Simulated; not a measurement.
**WGe (quintet): B2PLYP, RPA-PBE over vertical spin and charge gaps, def2-TZVPP**

Aim: run WGe (quintet) with these functionals over vertical spin and charge gaps, and hold them against the top wave-function level at the same points.

The runs use an electronic-structure code, Gaussian basis; def2-TZVPP, all electrons in the functionals, frozen cores in the correlation of double hybrids and RPA.

Plan: B2PLYP, RPA-PBE, at charge 0, quintet; charge 0, triplet; charge 0, septet; charge 1, quartet; charge 1, sextet.

7 further runs of the same task are left out: 2 for a known fault of the program, 5 set aside as unsound or not needed.

**1. The system**

The geometry is a PBE0/def2-TZVP stationary point (not a proven minimum). No spin-orbit coupling is included. Elements past krypton take def2 core potentials. The filled d shell of Ge may be among the frozen orbitals whatever the setting's name suggests; the logs give the count.

2 atoms, charge 0, spin multiplicity 5.

Atoms are counted from 1 here; the program's logs count them from 0.

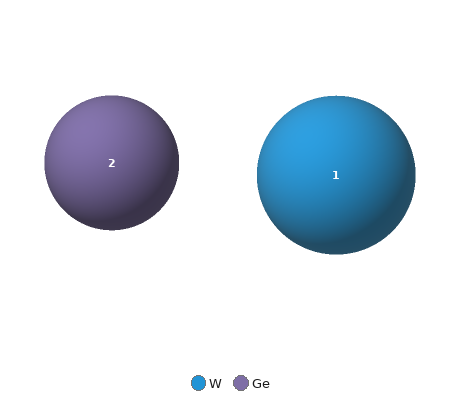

The structure; tungsten blue, germanium purple; atoms are numbered from 1 in the order of the file.

Coordinates:

| atom | x (Å) | y (Å) | z (Å) |
| --- | --- | --- | --- |
| W1 | 0.0000 | 0.0000 | 0.0000 |
| Ge2 | 0.0000 | 0.0000 | 2.4130 |

No dispersion term is added.

The geometry shown and the zero of energy belong to the point charge 0, quintet. The yardstick, UCCSD(T), and other wave-function levels (R restricted, U unrestricted, valence and pair active spaces) come from earlier runs.

**2. B2PLYP, charge 0, quintet**

in.yaml reads:

```yaml
crystal:
  periodic: [false, false, false]
  atoms:
    - {symbol: W, position_ang: [0.000000, 0.000000, 0.000000]}
    - {symbol: Ge, position_ang: [0.000000, 0.000000, 2.413000]}
basis:
  gaussian: {orbitals: def2-TZVPP}
magnetization: {spin_polarized: true, initial_magnetization: 4}
hamiltonian: {xc: {name: B2PLYP}}
correlation: {electrons: outside_noble_gas}
```

Command:

```
> dft run in.yaml --threads 2 --pin off --events-out ev --progress --plain --max-ram 16896MiB --backend cuda --devices 0, --max-vram 18GiB
```

Output, shortened:

```text
Functional definition: B2PLYP
  name "B2PLYP"
  cite "Grimme, J. Chem. Phys. 124, 034108 (2006) doi:10.1063/1.2148954"
  cite "Becke, Phys. Rev. A 38, 3098 (1988) doi:10.1103/PhysRevA.38.3098"
  cite "Lee, Yang & Parr, Phys. Rev. B 37, 785 (1988) doi:10.1103/PhysRevB.37.785"
[...]
696 factors; integrals over basis functions are off by at most 1.0e-3 eV
[...]
mean field -58321.16279217 eV, -2143.2632011082 hartree, gradient 6.0e-6 eV, S^2 6.630060; 13 other end points of the search recorded, 0 dependent functions left out
18 core orbitals not correlated: weight in the atoms' cores, before any rotation towards them, 0.999 or more for the frozen orbitals, at most 0.000 for the correlated occupied ones
reference -58321.16290581 eV, -2143.2632052844 hartree; 7, 3 occupied and 79, 83 virtual orbitals, 696 factors
second order -7.38466445 eV of doubles, -0.00000000 eV of singles
Total energy: -58323.15676521 eV, -2143.3364782659 hartree
```

Run time: 5.5 s. Hardware: 1 × H100 (card shared with other runs) with 2 threads of AMD EPYC 7R13, shared host; peak host memory 0.82 GiB.

From the report: ⟨S²⟩ of the determinant 6.630 (pure quintet: 6.00). The determinant is far from a pure spin state, so its energy mixes those of several spin states (harmless only where they are near-degenerate, as at dissociation).

**3. B2PLYP, charge 0, triplet**

Changes to in.yaml since step 2:

```diff
@@ -7,3 +7,3 @@
   gaussian: {orbitals: def2-TZVPP}
-magnetization: {spin_polarized: true, initial_magnetization: 4}
+magnetization: {spin_polarized: true, initial_magnetization: 2}
 hamiltonian: {xc: {name: B2PLYP}}
```

Same command.

Output, shortened:

```text
Functional definition: B2PLYP
  name "B2PLYP"
  cite "Grimme, J. Chem. Phys. 124, 034108 (2006) doi:10.1063/1.2148954"
  cite "Becke, Phys. Rev. A 38, 3098 (1988) doi:10.1103/PhysRevA.38.3098"
  cite "Lee, Yang & Parr, Phys. Rev. B 37, 785 (1988) doi:10.1103/PhysRevB.37.785"
[...]
696 factors; integrals over basis functions are off by at most 1.0e-3 eV
[...]
mean field -58320.64758734 eV, -2143.2442676802 hartree, gradient 3.2e-6 eV, S^2 3.422648; 18 other end points of the search recorded, 0 dependent functions left out
18 core orbitals not correlated: weight in the atoms' cores, before any rotation towards them, 1.000 or more for the frozen orbitals, at most 0.000 for the correlated occupied ones
reference -58320.64770114 eV, -2143.2442718620 hartree; 6, 4 occupied and 80, 82 virtual orbitals, 696 factors
second order -7.72868790 eV of doubles, -0.00000000 eV of singles
Total energy: -58322.73444687 eV, -2143.3209583533 hartree
```

Run time: 67 s. Hardware: 1 × H100 (card shared with other runs) with 2 threads of AMD EPYC 7R13, shared host; peak host memory 0.83 GiB.

From the report: ⟨S²⟩ of the determinant 3.423 (pure triplet: 2.00). The determinant is far from a pure spin state, so its energy mixes those of several spin states (harmless only where they are near-degenerate, as at dissociation).

From charge 0, quintet: +0.422 eV.

**4. B2PLYP, charge 0, septet**

Changes to in.yaml since step 3:

```diff
@@ -7,3 +7,3 @@
   gaussian: {orbitals: def2-TZVPP}
-magnetization: {spin_polarized: true, initial_magnetization: 2}
+magnetization: {spin_polarized: true, initial_magnetization: 6}
 hamiltonian: {xc: {name: B2PLYP}}
```

Same command.

Output, shortened:

```text
Functional definition: B2PLYP
  name "B2PLYP"
  cite "Grimme, J. Chem. Phys. 124, 034108 (2006) doi:10.1063/1.2148954"
  cite "Becke, Phys. Rev. A 38, 3098 (1988) doi:10.1103/PhysRevA.38.3098"
  cite "Lee, Yang & Parr, Phys. Rev. B 37, 785 (1988) doi:10.1103/PhysRevB.37.785"
[...]
696 factors; integrals over basis functions are off by at most 1.0e-3 eV
[...]
mean field -58320.53085761 eV, -2143.2399779417 hartree, gradient 5.6e-6 eV, S^2 12.034720; 6 other end points of the search recorded, 0 dependent functions left out
18 core orbitals not correlated: weight in the atoms' cores, before any rotation towards them, 0.999 or more for the frozen orbitals, at most 0.000 for the correlated occupied ones
reference -58320.53097051 eV, -2143.2399820906 hartree; 8, 2 occupied and 78, 84 virtual orbitals, 696 factors
second order -6.53291725 eV of doubles, -0.00000000 eV of singles
Total energy: -58322.29485817 eV, -2143.3048037665 hartree
```

Wall time 3.6 s (1 × H100 (card shared with other runs) with 2 threads of AMD EPYC 7R13, shared host); peak host memory 0.82 GiB.

From the report: ⟨S²⟩ of the determinant 12.035 (pure septet: 12.00).

From charge 0, quintet: +0.862 eV.

**5. B2PLYP, charge 1, quartet**

Changes to in.yaml since step 4:

```diff
@@ -7,3 +7,4 @@
   gaussian: {orbitals: def2-TZVPP}
-magnetization: {spin_polarized: true, initial_magnetization: 6}
+total_charge: 1
+magnetization: {spin_polarized: true, initial_magnetization: 3}
 hamiltonian: {xc: {name: B2PLYP}}
```

Same command.

Output, shortened:

```text
Functional definition: B2PLYP
  name "B2PLYP"
  cite "Grimme, J. Chem. Phys. 124, 034108 (2006) doi:10.1063/1.2148954"
  cite "Becke, Phys. Rev. A 38, 3098 (1988) doi:10.1103/PhysRevA.38.3098"
  cite "Lee, Yang & Parr, Phys. Rev. B 37, 785 (1988) doi:10.1103/PhysRevB.37.785"
[...]
696 factors; integrals over basis functions are off by at most 1.0e-3 eV
[...]
mean field -58313.86926446 eV, -2142.9951689086 hartree, gradient 1.8e-6 eV, S^2 4.443743; 22 other end points of the search recorded, 0 dependent functions left out
18 core orbitals not correlated: weight in the atoms' cores, before any rotation towards them, 1.000 or more for the frozen orbitals, at most 0.000 for the correlated occupied ones
reference -58313.86938089 eV, -2142.9951731873 hartree; 6, 3 occupied and 80, 83 virtual orbitals, 696 factors
second order -6.71901291 eV of doubles, -0.00000000 eV of singles
Total energy: -58315.68351438 eV, -2143.0618413633 hartree
```

Wall time 19 s (1 × H100 (card shared with other runs) with 2 threads of AMD EPYC 7R13, shared host); peak host memory 0.82 GiB.

From the report: ⟨S²⟩ of the determinant 4.444 (pure quartet: 3.75). The determinant is far from a pure spin state, so its energy mixes those of several spin states (harmless only where they are near-degenerate, as at dissociation).

From charge 0, quintet: +7.473 eV.

**6. B2PLYP, charge 1, sextet**

Changes to in.yaml since step 5:

```diff
@@ -8,3 +8,3 @@
 total_charge: 1
-magnetization: {spin_polarized: true, initial_magnetization: 3}
+magnetization: {spin_polarized: true, initial_magnetization: 5}
 hamiltonian: {xc: {name: B2PLYP}}
```

Same command.

Output, shortened:

```text
Functional definition: B2PLYP
  name "B2PLYP"
  cite "Grimme, J. Chem. Phys. 124, 034108 (2006) doi:10.1063/1.2148954"
  cite "Becke, Phys. Rev. A 38, 3098 (1988) doi:10.1103/PhysRevA.38.3098"
  cite "Lee, Yang & Parr, Phys. Rev. B 37, 785 (1988) doi:10.1103/PhysRevB.37.785"
[...]
696 factors; integrals over basis functions are off by at most 1.0e-3 eV
[...]
mean field -58314.56255891 eV, -2143.0206470098 hartree, gradient 9.7e-7 eV, S^2 8.776955; 7 other end points of the search recorded, 0 dependent functions left out
18 core orbitals not correlated: weight in the atoms' cores, before any rotation towards them, 0.999 or more for the frozen orbitals, at most 0.000 for the correlated occupied ones
reference -58314.56267798 eV, -2143.0206513856 hartree; 7, 2 occupied and 79, 84 virtual orbitals, 696 factors
second order -6.22706856 eV of doubles, -0.00000000 eV of singles
Total energy: -58316.24398649 eV, -2143.0824383338 hartree
```

Wall time 13 s (1 × H100 (card shared with other runs) with 2 threads of AMD EPYC 7R13, shared host); peak host memory 0.83 GiB.

From the report: ⟨S²⟩ of the determinant 8.777 (pure sextet: 8.75).

From charge 0, quintet: +6.913 eV.

**7. RPA-PBE, charge 0, quintet**

in.yaml reads:

```yaml
crystal:
  periodic: [false, false, false]
  atoms:
    - {symbol: W, position_ang: [0.000000, 0.000000, 0.000000]}
    - {symbol: Ge, position_ang: [0.000000, 0.000000, 2.413000]}
basis:
  gaussian: {orbitals: def2-TZVPP}
magnetization: {spin_polarized: true, initial_magnetization: 4}
hamiltonian: {xc: {name: PBE}}
correlation: {method: rpa, electrons: outside_noble_gas}
```

Launched as before.

Output, shortened:

```text
Functional definition: PBE
  name "PBE"
  cite "Perdew, Burke & Ernzerhof, Phys. Rev. Lett. 77, 3865 (1996) doi:10.1103/PhysRevLett.77.3865"
  parent pbe
[...]
696 factors; integrals over basis functions are off by at most 1.0e-3 eV
[...]
mean field -58332.61228662 eV, -2143.6839622685 hartree, gradient 2.2e-6 eV, S^2 6.202489; 9 other end points of the search recorded, 0 dependent functions left out
18 core orbitals not correlated: weight in the atoms' cores, before any rotation towards them, 0.999 or more for the frozen orbitals, at most 0.000 for the correlated occupied ones
reference -58276.49068638 eV, -2141.6215315004 hartree; 7, 3 occupied and 79, 83 virtual orbitals, 696 factors
Total energy: -58287.84280179 eV, -2142.0387140469 hartree
```

It took 8 s on 1 × H100 (card shared with other runs) with 2 threads of AMD EPYC 7R13, shared host; peak host memory 0.91 GiB.

From the report: ⟨S²⟩ of the determinant 6.202 (pure quintet: 6.00).

**8. RPA-PBE, charge 0, triplet**

Changes to in.yaml since step 7:

```diff
@@ -7,3 +7,3 @@
   gaussian: {orbitals: def2-TZVPP}
-magnetization: {spin_polarized: true, initial_magnetization: 4}
+magnetization: {spin_polarized: true, initial_magnetization: 2}
 hamiltonian: {xc: {name: PBE}}
```

Same command.

Output, shortened:

```text
Functional definition: PBE
  name "PBE"
  cite "Perdew, Burke & Ernzerhof, Phys. Rev. Lett. 77, 3865 (1996) doi:10.1103/PhysRevLett.77.3865"
  parent pbe
[...]
696 factors; integrals over basis functions are off by at most 1.0e-3 eV
[...]
mean field -58332.21534743 eV, -2143.6693750224 hartree, gradient 2.5e-6 eV, S^2 2.668573; 30 other end points of the search recorded, 0 dependent functions left out
18 core orbitals not correlated: weight in the atoms' cores, before any rotation towards them, 0.999 or more for the frozen orbitals, at most 0.000 for the correlated occupied ones
reference -58275.17245996 eV, -2141.5730875731 hartree; 6, 4 occupied and 80, 82 virtual orbitals, 696 factors
Total energy: -58287.50302752 eV, -2142.0262275726 hartree
```

Run time: 47 s. Hardware: 1 × H100 (card shared with other runs) with 2 threads of AMD EPYC 7R13, shared host; peak host memory 0.91 GiB.

From the report: ⟨S²⟩ of the determinant 2.669 (pure triplet: 2.00). The determinant is far from a pure spin state, so its energy mixes those of several spin states (harmless only where they are near-degenerate, as at dissociation).

From charge 0, quintet: +0.340 eV.

**9. RPA-PBE, charge 0, septet**

Changes to in.yaml since step 8:

```diff
@@ -7,3 +7,3 @@
   gaussian: {orbitals: def2-TZVPP}
-magnetization: {spin_polarized: true, initial_magnetization: 2}
+magnetization: {spin_polarized: true, initial_magnetization: 6}
 hamiltonian: {xc: {name: PBE}}
```

Same command.

Output, shortened:

```text
Functional definition: PBE
  name "PBE"
  cite "Perdew, Burke & Ernzerhof, Phys. Rev. Lett. 77, 3865 (1996) doi:10.1103/PhysRevLett.77.3865"
  parent pbe
[...]
696 factors; integrals over basis functions are off by at most 1.0e-3 eV
[...]
mean field -58331.59895474 eV, -2143.6467230089 hartree, gradient 3.4e-6 eV, S^2 12.016318; 11 other end points of the search recorded, 0 dependent functions left out
18 core orbitals not correlated: weight in the atoms' cores, before any rotation towards them, 0.999 or more for the frozen orbitals, at most 0.000 for the correlated occupied ones
reference -58276.97301251 eV, -2141.6392566586 hartree; 8, 2 occupied and 78, 84 virtual orbitals, 696 factors
Total energy: -58286.95763718 eV, -2142.0061848476 hartree
```

Wall time 6 s (1 × H100 (card shared with other runs) with 2 threads of AMD EPYC 7R13, shared host); peak host memory 0.91 GiB.

From the report: ⟨S²⟩ of the determinant 12.016 (pure septet: 12.00).

From charge 0, quintet: +0.885 eV.

**10. RPA-PBE, charge 1, quartet**

Changes to in.yaml since step 9:

```diff
@@ -7,3 +7,4 @@
   gaussian: {orbitals: def2-TZVPP}
-magnetization: {spin_polarized: true, initial_magnetization: 6}
+total_charge: 1
+magnetization: {spin_polarized: true, initial_magnetization: 3}
 hamiltonian: {xc: {name: PBE}}
```

The command is unchanged.

Output, shortened:

```text
Functional definition: PBE
  name "PBE"
  cite "Perdew, Burke & Ernzerhof, Phys. Rev. Lett. 77, 3865 (1996) doi:10.1103/PhysRevLett.77.3865"
  parent pbe
[...]
696 factors; integrals over basis functions are off by at most 1.0e-3 eV
[...]
mean field -58324.87146654 eV, -2143.3994923777 hartree, gradient 2.9e-6 eV, S^2 4.320146; 32 other end points of the search recorded, 0 dependent functions left out
18 core orbitals not correlated: weight in the atoms' cores, before any rotation towards them, 0.999 or more for the frozen orbitals, at most 0.000 for the correlated occupied ones
reference -58269.70815251 eV, -2141.3722779780 hartree; 6, 3 occupied and 80, 83 virtual orbitals, 696 factors
Total energy: -58280.00535094 eV, -2141.7506930405 hartree
```

Wall time 16 s (1 × H100 (card shared with other runs) with 2 threads of AMD EPYC 7R13, shared host); peak host memory 0.91 GiB.

From the report: ⟨S²⟩ of the determinant 4.320 (pure quartet: 3.75). The determinant is far from a pure spin state, so its energy mixes those of several spin states (harmless only where they are near-degenerate, as at dissociation).

From charge 0, quintet: +7.837 eV.

**11. RPA-PBE, charge 1, sextet**

Changes to in.yaml since step 10:

```diff
@@ -8,3 +8,3 @@
 total_charge: 1
-magnetization: {spin_polarized: true, initial_magnetization: 3}
+magnetization: {spin_polarized: true, initial_magnetization: 5}
 hamiltonian: {xc: {name: PBE}}
```

Launched as before.

Output, shortened:

```text
Functional definition: PBE
  name "PBE"
  cite "Perdew, Burke & Ernzerhof, Phys. Rev. Lett. 77, 3865 (1996) doi:10.1103/PhysRevLett.77.3865"
  parent pbe
[...]
696 factors; integrals over basis functions are off by at most 1.0e-3 eV
[...]
mean field -58325.46201283 eV, -2143.4211945533 hartree, gradient 2.5e-6 eV, S^2 8.764721; 7 other end points of the search recorded, 0 dependent functions left out
18 core orbitals not correlated: weight in the atoms' cores, before any rotation towards them, 0.999 or more for the frozen orbitals, at most 0.000 for the correlated occupied ones
reference -58271.10747547 eV, -2141.4237021481 hartree; 7, 2 occupied and 79, 84 virtual orbitals, 696 factors
Total energy: -58280.60147095 eV, -2141.7726000469 hartree
```

Wall time 11 s (1 × H100 (card shared with other runs) with 2 threads of AMD EPYC 7R13, shared host); peak host memory 0.9 GiB.

From the report: ⟨S²⟩ of the determinant 8.765 (pure sextet: 8.75).

From charge 0, quintet: +7.241 eV.

**12. Against the wave-function levels**

No level is safe as a reference over these points; UCCSD(T) serves as a yardstick only. It comes from earlier runs at the same points. Energies in eV, counted from charge 0, quintet; blanks weren't run or aren't comparable.

| level | quintet to triplet | quintet to septet | ionisation to the quartet cation | ionisation to the sextet cation |
| --- | --- | --- | --- | --- |
| UCCSD(T) | 0.243 | 0.795 | 7.598 | 6.924 |
| B2PLYP | 0.422 | 0.862 | 7.473 | 6.913 |
| RPA-PBE | 0.340 | 0.885 | 7.837 | 7.241 |

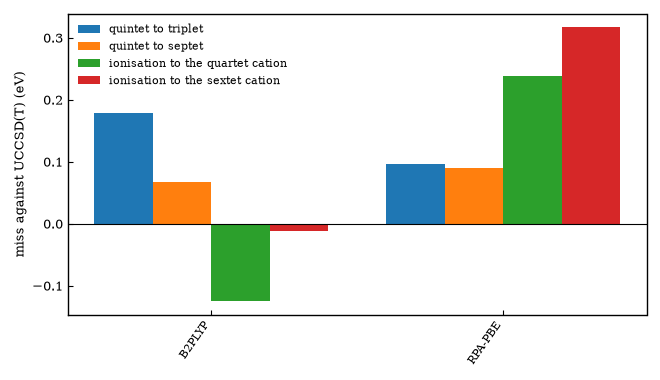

Misses of the gaps against UCCSD(T).

Largest miss and mean time a point (UCCSD(T) took 25 s a point; shared hosts):

| level | largest miss (eV) | where | time a point |
| --- | --- | --- | --- |
| B2PLYP | +0.179 | quintet to triplet | 21 s |
| RPA-PBE | +0.317 | ionisation to the sextet cation | 17 s |

**13. Summary of results**

| quantity | value |
| --- | --- |
| quintet to triplet, UCCSD(T) | 0.243 eV |
| quintet to septet, UCCSD(T) | 0.795 eV |
| ionisation to the quartet cation, UCCSD(T) | 7.598 eV |
| ionisation to the sextet cation, UCCSD(T) | 6.924 eV |
| largest miss, B2PLYP | +0.179 eV (quintet to triplet) |
| largest miss, RPA-PBE | +0.317 eV (ionisation to the sextet cation) |

In words: Of the functionals, B2PLYP keep the smallest largest miss at the points compared (at most 0.179 eV) and RPA-PBE strays most (0.317 eV, at ionisation to the sextet cation). B2PLYP, RPA-PBE clearly break the spin symmetry at some points (⟨S²⟩ up to 1.42 above the pure value), so energy there is bought with a mixed spin. Functionals and the yardstick converge differently with the basis, so part of each miss in def2-TZVPP is the basis. The yardstick itself may be off where one determinant is a poor start.
